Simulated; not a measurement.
**CdPt: sliding across a plane**

This session takes CdPt and sets out to relax the cell and slide the crystal rigidly across a (0 0 1) plane.

Computed with an electronic-structure code (DFT r2SCAN, scalar-relativistic, plane waves, PAW, unless a step's input says otherwise).

1 further run of the same task is left out (it didn't finish).

### 1 Starting point

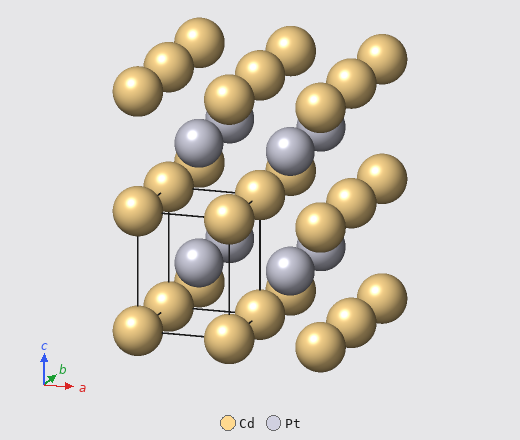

Start, viewed slightly off an axis; cadmium orange, platinum light grey. 2×2×2 cells are drawn. Atoms on the faces are drawn again on the opposite ones.

Structure file:

```cif
data_structure
_symmetry_space_group_name_H-M 'P 1'
_symmetry_Int_Tables_number 1
_cell_length_a 2.9855
_cell_length_b 2.9855
_cell_length_c 3.8461
_cell_angle_alpha 90.000
_cell_angle_beta 90.000
_cell_angle_gamma 90.000
_cell_volume 34.28
loop_
_atom_site_label
_atom_site_type_symbol
_atom_site_fract_x
_atom_site_fract_y
_atom_site_fract_z
_atom_site_occupancy
Cd1 Cd 0.00000 0.00000 0.00000 1
Pt1 Pt 0.50000 0.50000 0.50000 1
```

The structure comes from the Materials Project (structure only).

### 2 A first look at the start

Input file input.yaml:

```yaml
crystal:
  lattice:
    - [2.9854558338, 0.0, 0.0]
    - [0.0, 2.9854558338, 0.0]
    - [0.0, 0.0, 3.84605277]
  atoms:
    - { symbol: Cd, position: [0.0, 0.0, 0.0] }
    - { symbol: Pt, position: [0.5, 0.5, 0.5] }
basis:
  ecutwfc: 500
kpoints:
  mp_grid: { grid: [6, 6, 6] }
hamiltonian:
  xc: r2scan
scf:
  occupations: { method: gaussian, width: 0.1 }
output:
  forces: true
  stress: true
  eigenvalues: true
```

On the command line:

```bash
dft run input.yaml --threads 2 --pin off --max-ram 5120MiB --backend cpu --events-out ev --progress --plain --runs-dir out
```

What it wrote, cut to the lines that bear on the results:

```text
[...]
SCF converged after 8 iterations
Free energy (F): -20805.766543 eV
[...]
E sigma→0 (E₀):  -20805.763563 eV
Entropy (-TS):   -0.005961 eV (-2.981 meV/atom)
Fermi energy:    19.285548 eV
[...]
--- Forces (eV/Å), atoms counted from 1 ---
  atom   1  Cd    -0.00000000     0.00000000     0.00000000
  atom   2  Pt     0.00000000     0.00000000     0.00000000
[...]
--- Stress (GPa, compression-positive) ---
       -1.317184       0.000000       0.000000
        0.000000      -1.317184       0.000000
        0.000000       0.000000       0.048332
  P = ⅓ Tr σ = -0.8620 GPa (-8.620 kbar)
--- Band table (eV; the first three rows and the last of 40) ---
  k-point 0: bands = ["-86.3165", "-80.8089", "-46.4666", "-46.4666", "-46.4256", "-34.4685", "-34.4042", "-34.4042", "9.2388", "9.3843", "9.5525", "10.3672", "10.3672", "10.6633", "14.9329", "15.4655", "17.5873", "17.5873", "18.0639", "21.0472", "26.8562", "28.0550", "28.0551"]
[...]
```

Wall time 2.8 s (2 threads of Arm Neoverse V1, shared host); peak memory 0.39 GiB.

The probe gives pressure -0.9 GPa, largest force 0.00 eV/Å, gap on this mesh none (metal). By this gap the next run takes a mesh of 14×14×12.

[end of part 1 of 3]
